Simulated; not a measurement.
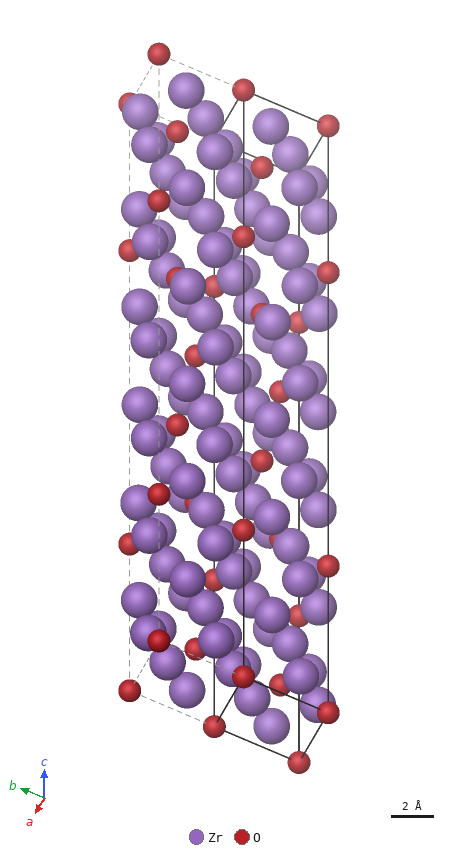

The figure gives a spheres-only picture of the atoms, viewed from a general direction. 1×2×1 cells are drawn; the solid outline is the conventional unit cell. Cell: a = 5.651 Å, b = 5.651 Å, c = 31.126 Å, α = 90.00°, β = 90.00°, γ = 120.00°.

Summary of the structure:

Chemical formula Zr₄O. Space group: R-3 (No. 148). Lattice: rhombohedral (trigonal R). It has 45 atoms to the cell (36 Zr, 9 O).

It goes back to a structure listed in the Materials Project. Earlier steps of the study, as a rule a relaxation of our own, may have changed the cell and positions, so they can lie some per cent off the listed ones. It went into a calculation with the program.

At this level of theory the run's own cell isn't at rest (stretched, at -4 GPa), so its distances can differ from those at equilibrium, the more so the softer the solid.

Time and hardware: the PBEsol single point behind this (15 atoms in its input) took 11 s of wall time on 4 threads of Intel Xeon 6975P-C (Granite Rapids), with a peak memory of 1.5 GiB. The host was shared, and the program was a development build.
